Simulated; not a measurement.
# H_i (antibonding, by N) (+1) in a 72-atom cell of GaN (P6_3mc), part 2 of 2

One charge state (+1) of a hydrogen interstitial in GaN (P6_3mc), run in a cell of 72 host atoms with 1 H put in.

Plane-wave PAW DFT, r2SCAN; relaxation and single points of a defect supercell at fixed charge in a uniform background.

So far: The structure; Geometry, r2SCAN.

## Step 3: Single point

Level of this step: plane-wave PAW DFT, r2SCAN; single point of a charged defect supercell on the structure relaxed with r2SCAN; PAW set soft_1.

Defect states can disperse in a cell of this size, so the energy is taken again at a 2×2×2 shifted mesh, on the relaxed structure. This run also reports how far each state near the gap is spread.

The sampling is now a 2×2×2 shifted mesh.

The input, qp1.point/input.yaml:

```yaml
crystal:
  checkpoint: "../qp1.relax.run"
  host: checkpoint
total_charge: 1
basis:
  ecutwfc: 500
  xc_grid: 2
hamiltonian:
  xc: r2scan
  pseudopotentials: { kind: paw, paw: { folder: soft_1 } }
kpoints:
  mp_grid: { grid: [2, 2, 2], shift: [0.5, 0.5, 0.5] }
scf:
  occupations: { method: fermi_dirac, width: 0.01 }
  max_iter: 100
output:
  forces: true
  eigenvalues: true
  charged_corrections:
    epsilon: [5.83, 5.83, 6.02]
    static_epsilon: [10.1, 10.1, 11.19]
    defect_position: [0.614274, 0.561881, 0.405413]
  eigenstates: { localisation: true }
  populations: true
  band_densities: [{ bands: [v1, v1] }, { bands: [c1, c1] }]
  write_density: true
  write_potential: true
  volumetric_format: npy
checkpoint:
  read: "../qp1.relax.run"
  write: "../qp1.point.run"
  compress: false
  write_wavefunctions: false
  write_every: 100000
```

Run with:

```
> dft run input.yaml --threads 8 --pin off --max-ram 15073MiB --backend cpu --events-out ev --progress --plain --runs-dir out
```

Numbers of over 12 decimals in the logs are rounded to 6 here.

The program printed:

```text
[...]
crystal.checkpoint: the structure is that of <dir>, a `relax` run, at its step 8: its result, under r2scan at a charge of 1 e; 73 atoms read, 0 with a starting moment; crystal.structure_sha256 for this input is
[...]
Crystal: 73 atoms, lattice volume = 747.338 Å³
Basis set: ecut = 500 eV, 18937 PW (Γ), exchange–correlation on 144×144×150 points (8 copies of the dense FFT grid, shifted against one another)
Bands: 397, of which v1, the nominal top of the filled ones, is band 324 counted from 1 (323 counted from 0)
Symmetry: 1 space group operations
[...]
k-points: 4 of 8 (time reversal used)
[...]
Stability of the state it starts from, as read at its close in the unpolarized treatment: not read negative (Ritz values of 1 − χ₀K, real part plus size of imaginary part, from 1.1 to 1.3, by its mixing steps under no symmetry)
[...]
SCF iter   7: F=-150372.102572 eV  HF=-150372.102572 eV  |F-HF|=1.88e-8  |Δ(HF+E_count)|=   6.51e-8  Δρ=2.08e-6  dr2=2.93e-8  dr2_τ=4.44e-9  ethr=1.54e-11  ⟨swp⟩=7.8  Hψ=8759  notcnv=0
SCF 1 converged in 7 iterations: F = -150372.102572 eV  dr2 = 2.93e-8
[...]
SCF converged after 7 iterations
Free energy (F): -150372.102572 eV
[...]
Internal energy: -150372.102572 eV  (E = F + TS)
E sigma→0 (E₀):  -150372.102572 eV
Fermi energy:    12.755832 eV
[...]
--- Forces (eV/Å), atoms counted from 1 ---
  atom   1  Ga    -0.00649889    -0.00145334     0.00224487
  atom   2  Ga     0.00525154    -0.01032351     0.00299145
  [... 30 atoms left out ...]
  atom  33  Ga    -0.00391101     0.00446768    -0.00612606
  atom  34  Ga     0.01020376     0.00495346    -0.00584554
  atom  35  N     -0.04406827     0.15976673    -0.08283042
  atom  36  N     -0.01135676     0.01097481    -0.00509207
  [... 6 atoms left out ...]
  atom  43  N      0.01461602    -0.02306444    -0.00583539
  [... 14 atoms left out ...]
  atom  58  Ga     0.01765327     0.02570991     0.00226579
  [... 1 atom left out ...]
  atom  60  N     -0.02309888    -0.00733478    -0.00652860
  [... 5 atoms left out ...]
  atom  66  Ga     0.01716595    -0.01291461     0.00286098
  atom  67  N      0.06652514    -0.01525269     0.03426216
  [... 5 atoms left out ...]
  atom  73  H     -0.04128001    -0.15203088     0.03490818
  max |Σ_I F_I| component: 6.09e-3 eV/Å
[...]
F Makov-Payne    = n/a  (the rows are of the electrons' constant alone; dft place-levels tells what screens the charge)
[...]
--- Band table (eV) ---
[...]
[... further k-points left out ...]
--- Löwdin populations: 73 sites ---
  site symbol       q [e]
     0     Ga     12.1109
     1     Ga     12.1114
  [... 30 atoms left out ...]
    32     Ga     12.1054
    33     Ga     12.1053
    34      N      5.8072
    35      N      5.8417
  [... 6 atoms left out ...]
    42      N      5.8429
  [... 14 atoms left out ...]
    57     Ga     12.1046
  [... 1 atom left out ...]
    59      N      5.8418
  [... 5 atoms left out ...]
    65     Ga     12.1243
    66      N      5.8432
  [... 5 atoms left out ...]
    72      H      0.6841
  spilling = 0.001735 (of n_electrons = 648.000000)
--- Band densities, each state counted as filled ---
  window                                       electrons  max residual (eV)  cut levels
  bands: [v1, v1]                               2.000000             1.3e-9           0
  bands: [c1, c1]                               2.000000             1.4e-4           0
```

Wall time 94 s (8 threads of Arm Neoverse V1, shared host); peak memory 6.8 GiB.

Under r2SCAN at a 2×2×2 shifted mesh the largest force component on this structure is 0.16 eV/Å, so it isn't at rest in these settings.

From eigenstates.tsv, first k-point; energies on the run's zero. The participation number counts the atoms that a state is spread over, of 73; bands count from 0.

| spin | band | energy (eV) | occupation | participation | largest share on | share |
| --- | --- | --- | --- | --- | --- | --- |
| both | 318 | 10.215 | 2.00 | 39.7 | N71 | 0.05 |
| both | 319 | 10.261 | 2.00 | 42.7 | N31 | 0.04 |
| both | 320 | 10.279 | 2.00 | 47.8 | N47 | 0.04 |
| both | 321 | 10.326 | 2.00 | 44.6 | N12 | 0.04 |
| both | 322 | 10.551 | 2.00 | 46.6 | N55 | 0.03 |
| both | 323 | 10.630 | 2.00 | 45.2 | N23 | 0.04 |
| both | 324 | 15.289 | 0.00 | 58.0 | Ga26 | 0.05 |
| both | 325 | 15.827 | 0.00 | 27.4 | Ga26 | 0.12 |
| both | 326 | 16.097 | 0.00 | 55.2 | Ga33 | 0.05 |
| both | 327 | 16.131 | 0.00 | 63.1 | Ga37 | 0.03 |
| both | 328 | 16.175 | 0.00 | 61.4 | N48 | 0.03 |

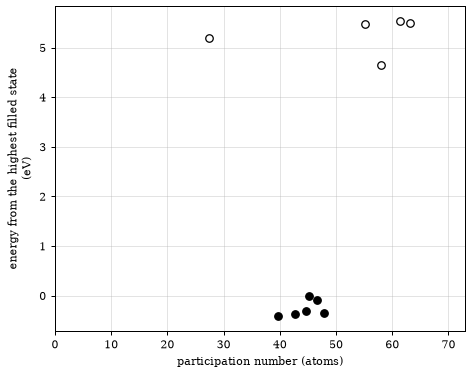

States next to the filling edge at the first k-point: energy against spread. Filled marks are occupied, open marks empty.

Under r2SCAN at the first k-point of a 2×2×2 shifted mesh, the highest filled state is spread over 45 of 73 atoms, and the lowest empty one, 4.66 eV above it, is spread over 58 of 73 atoms.

Valence electrons by atom (Löwdin), nearest atoms first, with the excess over far atoms of the same element, which can also hold differences between inequivalent host sites (the log counts sites from 0):

| atom | distance from the centre (Å) | electrons | excess |
| --- | --- | --- | --- |
| H73 | 0.17 | 0.684 | - |
| N35 | 0.86 | 5.807 | -0.032 |
| Ga34 | 1.96 | 12.105 | -0.007 |
| Ga58 | 1.97 | 12.105 | -0.008 |
| Ga33 | 1.98 | 12.105 | -0.007 |
| N67 | 2.33 | 5.843 | 0.004 |
| N43 | 2.34 | 5.843 | 0.004 |
| N36 | 2.68 | 5.842 | 0.003 |

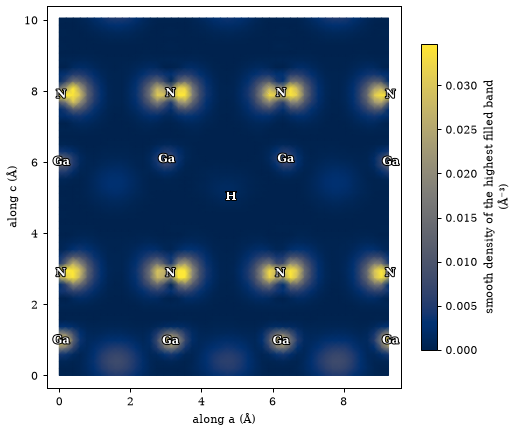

Smooth density of the highest filled band in the ac plane at fractional y = 0.562, through the centre, with atoms of Ga and N and H within 0.45 Å of it.

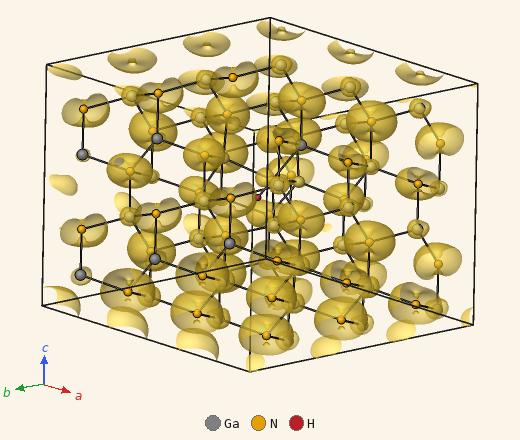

Surface of smooth density of the highest filled band = 0.0056 Å⁻³, which holds about 70 % of the integral of its size.

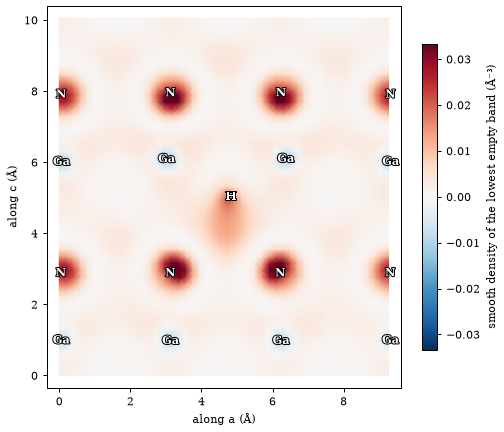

Smooth density of the lowest empty band in the ac plane at fractional y = 0.562, through the centre, with atoms of Ga and N and H within 0.45 Å of it.

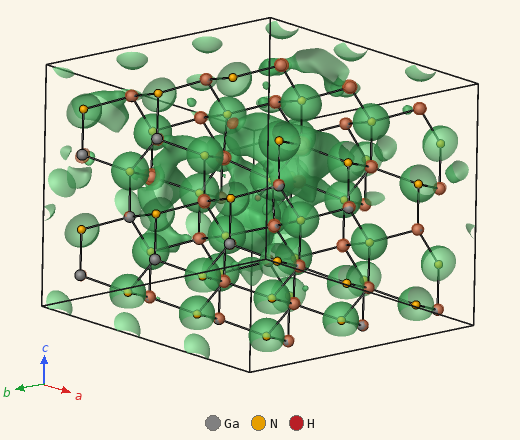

Surfaces of smooth density of the lowest empty band = ±0.0042 Å⁻³, which hold about 50 % of the integral of its size. The two colours are the two signs.

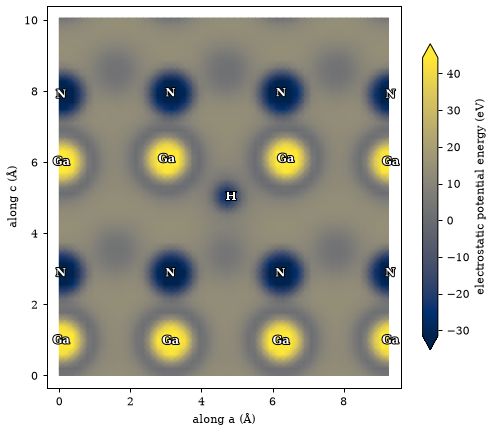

Electrostatic potential energy in the ac plane at fractional y = 0.562, through the centre, with atoms of Ga and N and H within 0.45 Å of it. With pseudopotentials it is smooth inside the atoms' cores, unlike the true potential.

From the caveats of place-levels on the r2SCAN run of this state at a 2×2×2 shifted mesh, each cut to its opening words:

- charge +1: it parts from the run at its places by a charge that spreads by about 3.3 Å along one vector (1.4 Å or more is wide), by its potential at epsilon [5.83, 5.83, [...]
- charge +1: its displacements don't fall off away from the defect: farther atoms stand 0.011 Å off the host's places

## Step 4: Summary of results

```json
{
  "charge": "+1",
  "total moment": "none, the run has no spin polarisation",
  "energy gained in the first finished relaxation of this state as set up": "4.00 eV, from the start as set up",
  "largest displacement from the places given at the start": "0.17 Å",
  "neighbours of H73": "N 1.03, Ga 1.98, Ga 2.01, Ga 2.04, N 2.20, N 2.24 Å",
  "highest filled state at the first k-point": "spread over 45 of 73 atoms",
  "lowest empty state at the first k-point": "4.66 eV above it, spread over 58 of 73 atoms"
}
```

In words: At charge +1 the cell relaxes by 4.00 eV from its start (a figure that depends in part on that start) in its first finished relaxation; after the last one (r2SCAN) atoms stand up to 0.17 Å from the places given at the start; at the first k-point the highest filled state is spread over 45 of 73 atoms and the lowest empty one lies 4.66 eV above it. place-levels (r2SCAN) holds charge +1 at 0 μB, and puts (+1/0) at 2.63 eV (no change of the lowest state) above the valence top, with a gap of 2.99 eV. The energy fell by 3.998 eV from the randomly displaced start; against the sites as typed, H73 ends farthest off, by 0.17 Å, once the mean shift is taken out. Against a neutral run at the same places, place-levels reads the difference in charge as wide (3.30 Å where it is widest against the cell, wide from 1.39 Å); the carrier so read can be that of either run. What this leaves open: r2SCAN makes the gap too small and tends to spread out bound carriers; force components of up to 0.16 eV/Å remain in a run at the final settings.

[Logs are printed without paths, hosts, clocks, repeated set-up lines and the standing remarks that a program may print on its own settings, such as how far it seeks lower states.]

[Hosts, paths, dates, database ids (printed as entryN), source tags and the programs' standing remarks are cut or masked in the printed files.]

[A defect's name tells the site on which it was built; relaxed atoms can leave that site.]

[For some hosts the program warned that the k-mesh of the response run may be too coarse for force constants and the static dielectric constant; such warnings are not shown here.]
